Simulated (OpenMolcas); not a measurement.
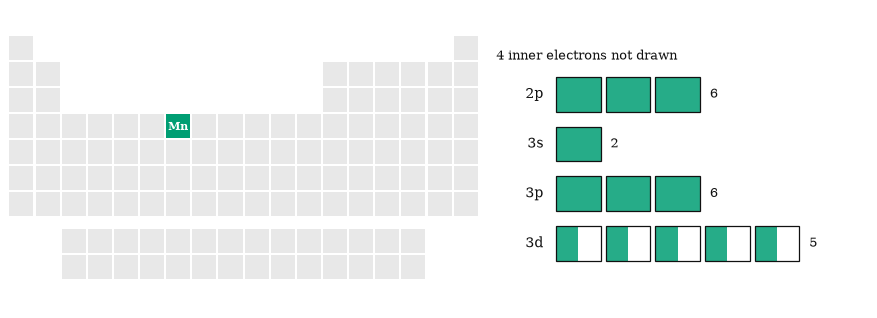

Left, the place of manganese in the periodic table; right, the outer shells of the leading configuration of the lowest level: a box for each of the 2l + 1 orbitals, shaded by the share of the shell that is filled, with the electron count at the right.

**Multiconfigurational calculation: Mn²⁺ (part 1 of 2)**

System: Mn²⁺, among 6 point charges of −2 e at 1.84 Å, octahedron (Oh), whose field is part of the energies.
Method: state-averaged CASSCF, active space 5 electrons in the shell 3d, basis ANO-RCC-VTZP, DKH2 scalar Hamiltonian, spin-orbit coupling by RASSI with atomic mean-field integrals (OpenMolcas).

Input file:
```
&GATEWAY
Coord
1

Mn 0.0 0.0 0.0
Basis=ANO-RCC-VTZP
Group=XYZ
NoMove
AngMom=0.0 0.0 0.0
AMFI
XField
3 Angstrom 0
1.840000 0.000000 0.000000 -2.000000
0.000000 1.840000 0.000000 -2.000000
0.000000 0.000000 1.840000 -2.000000
&SEWARD
&RASSCF
FileOrb=start.orb
Symmetry=1
Spin=6
nActEl=5 0 0
Inactive=3 6
Ras2=5 0
CIRoot=1 1 1
SDav=1
CIMx=300
Iter=120 100
PrWF=0.3
OrbListing=Nothing
MaxOrb=0
SupSym
1
15 4 5 6 7 8 12 13 14 15 16 17 18 19 20 21
0
LevShft=1.5
>>> COPY $Project.JobIph JOB001
&RASSCF
FileOrb=start.orb
Symmetry=1
Spin=4
nActEl=5 0 0
Inactive=3 6
Ras2=5 0
CIRoot=24 24 1
SDav=24
CIMx=300
Iter=120 100
PrWF=0.3
OrbListing=Nothing
MaxOrb=0
SupSym
1
15 4 5 6 7 8 12 13 14 15 16 17 18 19 20 21
0
>>> COPY $Project.JobIph JOB002
&RASSCF
FileOrb=start.orb
Symmetry=1
Spin=2
nActEl=5 0 0
Inactive=3 6
Ras2=5 0
CIRoot=75 75 1
SDav=75
CIMx=300
Iter=120 100
PrWF=0.3
OrbListing=Nothing
MaxOrb=0
SupSym
1
15 4 5 6 7 8 12 13 14 15 16 17 18 19 20 21
0
>>> COPY $Project.JobIph JOB003
&RASSI
NrOfJobIphs=3 1 24 75
1
1 2 3 4 5 6 7 8 9 10 11 12 13 14 15 16 17 18 19 20 21 22 23 24
1 2 3 4 5 6 7 8 9 10 11 12 13 14 15 16 17 18 19 20 21 22 23 24 25 26 27
28 29 30 31 32 33 34 35 36 37 38 39 40 41 42 43 44 45 46 47 48 49 50 51
52 53 54 55 56 57 58 59 60 61 62 63 64 65 66 67 68 69 70 71 72 73 74 75
IphNames
JOB001
JOB002
JOB003
EJob
SpinOrbit
DIPRint=1.0
SOCoupling=1000.0
Subsets=2
Property=9
'ANGMOM' 1 'ANGMOM' 2 'ANGMOM' 3 'MLTPL  1' 1 'MLTPL  1' 2 'MLTPL  1' 3
'AMFI' 1 'AMFI' 2 'AMFI' 3
SOProperty=3
'ANGMOM' 1 'ANGMOM' 2 'ANGMOM' 3
```

The file start.orb holds starting orbitals from an earlier step. A driver script formed the levels outside the program, from RASSI's spin-orbit matrix and the active-space energies, averaged over the components of each term or state.

Command:
```bash
OMP_NUM_THREADS=1 MOLCAS_MEM=1689 MOLCAS_PROJECT=a pymolcas a.inp > a.log  # once for each step of the input, in one work folder
```

Output (extracts):
```
--- SEWARD ---
Basis set label: MN.ANO-RCC...6S5P3D2F1G.

      Electronic valence basis set:
      ------------------
      Associated Effective Charge  25.000000 au
      Associated Actual Charge     25.000000 au
      Nuclear Model: Point charge

      Shell  nPrim  nBasis  Cartesian Spherical Contaminant
         s      21       6        X
         p      15       5        X
         d      10       3                 X
         f       6       2                 X
         g       4       1                 X
                  Relativistic Douglas-Kroll-Hess integrals:
                    - DKH order of Hamiltonian: 2
                    - DKH order of Properties : 0
                  Atomic mean-field integrals
--- RASSCF ---
Wave function specifications:
      -----------------------------

      Number of closed shell electrons          18
      Number of electrons in active shells       5
      Max number of holes in RAS1 space          0
      Max nr of electrons in RAS3 space          0
      Number of inactive orbitals                9
      Number of active orbitals                  5
      Number of secondary orbitals              45
      Spin quantum number                      2.5
      State symmetry                             1
Orbital specifications:
      -----------------------

      Symmetry species                           1   2
                                                ag  au
      Frozen orbitals                            0   0
      Inactive orbitals                          3   6
      Active orbitals                            5   0
      RAS1 orbitals                              0   0
      RAS2 orbitals                              5   0
      RAS3 orbitals                              0   0
      Secondary orbitals                        22  23
      Deleted orbitals                           0   0
      Number of basis functions                 30  29
      Number of CSFs                             1
      Number of root(s) required                 1
      Iter CI   SX   CI       RASSCF       Energy    max ROT     max BLB   max BLB  Level Ln srch  Step   QN
          iter iter root      energy       change     param      element    value   shift minimum  type update
 Nr of preliminary CI iterations:   1
      Total energies have been shifted. Add                -1000.00 au
        1   1   12    1  -163.49899115    0.00E+00  -8.69E-02    8  16 1  1.30E-01*  0.50   0.00    SX    NO
        2   1   12    1  -163.52596017   -2.70E-02*  3.01E-02    4  10 2  6.94E-02*  0.55   0.00    SX    NO
        3   1   11    1  -163.53150757   -5.55E-03* -1.62E-02    6  14 1  2.62E-02*  0.52   0.00    SX    NO
        4   1   11    1  -163.53271500   -1.21E-03* -8.40E-03    4  10 2  1.12E-02*  0.53   0.00    SX    NO
        5   1   11    1  -163.53300038   -2.85E-04*  3.69E-03    6  12 2 -6.91E-03*  0.52   0.99    QN   YES
        6   1   10    1  -163.53308573   -8.54E-05*  1.57E-03    6  12 2 -2.41E-03*  0.52   1.43    LS   YES
        7   1    9    1  -163.53309414   -8.40E-06*  3.13E-04    6  12 2 -5.04E-04*  0.52   1.01    QN   YES
        8   1    8    1  -163.53309508   -9.39E-07*  1.58E-04    6  12 2 -1.81E-04*  0.52   1.50    LS   YES
        9   1    6    1  -163.53309519   -1.19E-07* -1.67E-05    6  19 1  3.94E-05   0.52   1.00    QN   YES
       10   1    5    1  -163.53309520   -2.65E-09   7.17E-06    8  21 1  1.07E-05   0.52   1.38    QN   YES
      Convergence after 10 iterations
       11   1    5    1  -163.53309520   -2.34E-10   7.17E-06    3  11 1  4.58E-07   0.52   1.38    QN   YES
      Natural orbitals and occupation numbers for root  1
      sym 1:   1.000000   1.000000   1.000000   1.000000   1.000000
::    RASSCF root number  1 Total energy:  -1163.53309520
--- RASSCF ---
Wave function specifications:
      -----------------------------

      Number of closed shell electrons          18
      Number of electrons in active shells       5
      Max number of holes in RAS1 space          0
      Max nr of electrons in RAS3 space          0
      Number of inactive orbitals                9
      Number of active orbitals                  5
      Number of secondary orbitals              45
      Spin quantum number                      1.5
      State symmetry                             1
Orbital specifications:
      -----------------------

      Symmetry species                           1   2
                                                ag  au
      Frozen orbitals                            0   0
      Inactive orbitals                          3   6
      Active orbitals                            5   0
      RAS1 orbitals                              0   0
      RAS2 orbitals                              5   0
      RAS3 orbitals                              0   0
      Secondary orbitals                        22  23
      Deleted orbitals                           0   0
      Number of basis functions                 30  29
      Number of CSFs                            24
      Number of root(s) required                24
      Iter CI   SX   CI       RASSCF       Energy    max ROT     max BLB   max BLB  Level Ln srch  Step   QN
          iter iter root      energy       change     param      element    value   shift minimum  type update
 Nr of preliminary CI iterations:   1
      Total energies have been shifted. Add                -1000.00 au
        1   1    6    0  -163.35291870    0.00E+00   1.07E-01*   6  14 1 -2.21E-02*  0.00   0.00    SX    NO
        2   1   13    0  -163.33915454    1.38E-02* -1.49E-01*   6  12 2 -8.59E-02*  0.00   0.00    SX    NO
        3   1   14    0  -163.33423445    4.92E-03*  3.15E-01*   6  12 2  1.32E-01*  0.00   0.00    SX    NO
        4   1   11    0  -163.14575613    1.88E-01*  2.76E-01*   6  12 2 -3.11E-01*  0.00   0.00    SX    NO
        5   1   14    0  -163.27607196   -1.30E-01*  9.22E-02    6  12 2  3.37E-01*  0.00   0.63    QN   YES
        6   1   13    0  -163.34254175   -6.65E-02*  6.40E-02    6  12 2  7.82E-02*  0.00   1.05    QN   YES
        7   1   13    0  -163.35525790   -1.27E-02*  7.11E-03    3  12 2  1.67E-02*  0.00   0.98    QN   YES
        8   1   12    0  -163.35561937   -3.61E-04*  2.15E-03    4  17 1 -2.29E-03*  0.00   1.17    QN   YES
        9   1   11    0  -163.35563416   -1.48E-05*  7.16E-04    3  12 2 -5.32E-04*  0.00   0.85    QN   YES
       10   1    9    0  -163.35563514   -9.82E-07*  1.28E-04    4  12 1 -9.08E-05   0.00   0.89    QN   YES
       11   1    7    0  -163.35563517   -3.01E-08* -1.83E-05    6  19 1  1.06E-05   0.00   0.89    QN   YES
       12   1    7    0  -163.35563517   -8.36E-10   2.84E-06    8  21 1 -1.99E-06   0.00   0.90    QN   YES
      Convergence after 12 iterations
       13   1    7    0  -163.35563517   -2.09E-11   2.84E-06    3  11 1 -2.05E-07   0.00   0.90    QN   YES
      Natural orbitals and occupation numbers for root  1
      sym 1:   1.020017   1.745268   0.240444   1.175505   0.818766
      Natural orbitals and occupation numbers for root  2
      sym 1:   0.819067   1.175158   0.240147   1.745564   1.020065
      Natural orbitals and occupation numbers for root  3
      sym 1:   1.920199   0.996588   1.002967   1.000478   0.079768
::    RASSCF root number  1 Total energy:  -1163.41919174
::    RASSCF root number  2 Total energy:  -1163.41919174
::    RASSCF root number  3 Total energy:  -1163.41919174
::    RASSCF root number  4 Total energy:  -1163.40208557
::    RASSCF root number  5 Total energy:  -1163.40208557
::    RASSCF root number  6 Total energy:  -1163.40208557
::    RASSCF root number  7 Total energy:  -1163.39543558
::    RASSCF root number  8 Total energy:  -1163.39543558
::    RASSCF root number  9 Total energy:  -1163.39222639
::    RASSCF root number 10 Total energy:  -1163.37269855
::    RASSCF root number 11 Total energy:  -1163.37269855
::    RASSCF root number 12 Total energy:  -1163.37269855
::    RASSCF root number 13 Total energy:  -1163.35508233
::    RASSCF root number 14 Total energy:  -1163.35508233
::    RASSCF root number 15 Total energy:  -1163.34823074
::    RASSCF root number 16 Total energy:  -1163.34823074
::    RASSCF root number 17 Total energy:  -1163.34823074
::    RASSCF root number 18 Total energy:  -1163.30229372
::    RASSCF root number 19 Total energy:  -1163.30229372
::    RASSCF root number 20 Total energy:  -1163.30229372
::    RASSCF root number 21 Total energy:  -1163.28077290
::    RASSCF root number 22 Total energy:  -1163.27590268
::    RASSCF root number 23 Total energy:  -1163.27590268
::    RASSCF root number 24 Total energy:  -1163.27590268
--- RASSCF ---
Wave function specifications:
      -----------------------------

      Number of closed shell electrons          18
      Number of electrons in active shells       5
      Max number of holes in RAS1 space          0
      Max nr of electrons in RAS3 space          0
      Number of inactive orbitals                9
      Number of active orbitals                  5
      Number of secondary orbitals              45
      Spin quantum number                      0.5
      State symmetry                             1
Orbital specifications:
      -----------------------

      Symmetry species                           1   2
                                                ag  au
      Frozen orbitals                            0   0
      Inactive orbitals                          3   6
      Active orbitals                            5   0
      RAS1 orbitals                              0   0
      RAS2 orbitals                              5   0
      RAS3 orbitals                              0   0
      Secondary orbitals                        22  23
      Deleted orbitals                           0   0
      Number of basis functions                 30  29
      Number of CSFs                            75
      Number of root(s) required                75
      Iter CI   SX   CI       RASSCF       Energy    max ROT     max BLB   max BLB  Level Ln srch  Step   QN
          iter iter root      energy       change     param      element    value   shift minimum  type update
 Nr of preliminary CI iterations:   1
      Total energies have been shifted. Add                -1000.00 au
        1   1   13    0  -163.25079395    0.00E+00   3.98E-02    6  14 1 -1.21E-02*  0.00   0.00    SX    NO
        2   1   16    0  -163.24771102    3.08E-03*  6.49E-02    6  12 2 -4.54E-02*  0.00   0.00    SX    NO
        3   1   21    0  -163.24235320    5.36E-03* -1.47E-01*   6  12 2  7.83E-02*  0.00   0.00    SX    NO
        4   1   14    0  -163.17458649    6.78E-02*  1.63E-01*   6  12 2 -1.90E-01*  0.00   0.00    SX    NO
        5   1   21    0  -163.20118377   -2.66E-02* -9.92E-02    6  12 2  2.45E-01*  0.00   0.53    SX   YES
        6   1   13    0  -163.24263765   -4.15E-02*  2.25E-02    4  12 1  1.98E-02*  0.00   0.79    QN   YES
        7   1   15    0  -163.24792353   -5.29E-03* -1.97E-02    6  12 2 -3.91E-02*  0.00   1.28    QN   YES
        8   1   16    0  -163.25080676   -2.88E-03* -1.17E-02    6  12 2 -3.32E-02*  0.00   1.38    QN   YES
        9   1   15    0  -163.25162796   -8.21E-04*  4.55E-03    6  12 2 -9.34E-03*  0.00   0.98    QN   YES
       10   1   12    0  -163.25176430   -1.36E-04*  4.83E-04    6  12 2 -2.49E-03*  0.00   1.10    QN   YES
       11   1   11    0  -163.25176853   -4.22E-06* -9.08E-05    4  12 1 -1.27E-04*  0.00   0.98    QN   YES
       12   1    8    0  -163.25176860   -7.44E-08* -9.01E-06    4  17 1  1.38E-05   0.00   1.07    QN   YES
       13   1    5    0  -163.25176860   -9.42E-10   6.57E-07    3  11 1  2.29E-06   0.00   1.02    QN   YES
      Convergence after 13 iterations
       14   1    5    0  -163.25176860   -2.27E-12   6.57E-07    3  11 1  3.33E-07   0.00   1.02    QN   YES
      Natural orbitals and occupation numbers for root  1
      sym 1:   1.870642   1.864126   0.077279   1.038986   0.148968
      Natural orbitals and occupation numbers for root  2
      sym 1:   0.094118   1.897459   0.109643   1.006241   1.892538
      Natural orbitals and occupation numbers for root  3
      sym 1:   1.888503   0.093750   0.121891   1.870327   1.025529
::    RASSCF root number  1 Total energy:  -1163.36969501
::    RASSCF root number  2 Total energy:  -1163.36969501
::    RASSCF root number  3 Total energy:  -1163.36969500
::    RASSCF root number  4 Total energy:  -1163.35934484
::    RASSCF root number  5 Total energy:  -1163.35243756
::    RASSCF root number  6 Total energy:  -1163.35243756
::    RASSCF root number  7 Total energy:  -1163.35243755
::    RASSCF root number  8 Total energy:  -1163.35225153
::    RASSCF root number  9 Total energy:  -1163.35225153
::    RASSCF root number 10 Total energy:  -1163.35225153
::    RASSCF root number 11 Total energy:  -1163.34645207
::    RASSCF root number 12 Total energy:  -1163.34645207
::    RASSCF root number 13 Total energy:  -1163.33363299
::    RASSCF root number 14 Total energy:  -1163.32772419
::    RASSCF root number 15 Total energy:  -1163.32772419
::    RASSCF root number 16 Total energy:  -1163.32424047
::    RASSCF root number 17 Total energy:  -1163.32424047
::    RASSCF root number 18 Total energy:  -1163.32424047
::    RASSCF root number 19 Total energy:  -1163.31835197
::    RASSCF root number 20 Total energy:  -1163.31835197
::    RASSCF root number 21 Total energy:  -1163.31835197
::    RASSCF root number 22 Total energy:  -1163.30109935
::    RASSCF root number 23 Total energy:  -1163.30109935
::    RASSCF root number 24 Total energy:  -1163.30109934
::    RASSCF root number 25 Total energy:  -1163.29356741
::    RASSCF root number 26 Total energy:  -1163.29356741
::    RASSCF root number 27 Total energy:  -1163.29356741
::    RASSCF root number 28 Total energy:  -1163.28873079
::    RASSCF root number 29 Total energy:  -1163.28862128
::    RASSCF root number 30 Total energy:  -1163.28849811
```

(Continued in part 2.) Outcome of the run: converged.

Time and hardware: the OpenMolcas run behind this took 18 s (wall time) on one thread of AMD EPYC 9R45 (Zen 5). The host was shared with other jobs.
